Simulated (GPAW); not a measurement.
# ZrO₂: electron bands

ZrO₂ in the tetragonal space group P4₂/nmc, a = 3.596 Å and c = 5.177 Å. The plot shows bands calculated in GPAW with the PBE functional (8 × 8 × 6 k-points). Dots are the computed points. Zero is the top of the valence band.

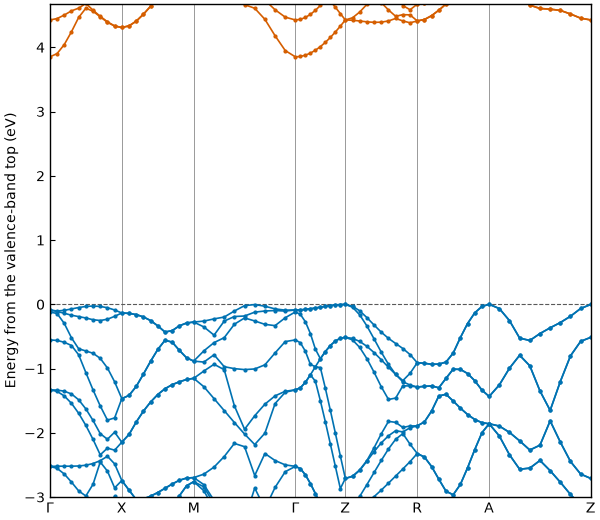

## Exercises

1. Where on the path is the highest filled state?
2. Where does the lowest empty state lie?
3. Is the gap on this path direct, and how large is it?

## Answers

1. At A. Another maximum, at Z, lies only 2 meV lower.
2. At Γ.
3. Indirect, 3.85 eV; the smallest vertical gap is 3.94 eV.

PBE as a rule gives too small a gap, so the measured one is probably larger. Pure ZrO₂ takes this form only at high temperature.

Measured cost: 2.6 min on 4 MPI ranks of Intel Xeon Platinum 8488C (Sapphire Rapids), shared host (GPAW, SCF and bands, PBE, LCAO, ZrO2, 6 atoms, k-mesh 8×8×6, dense mesh 10×10×8).
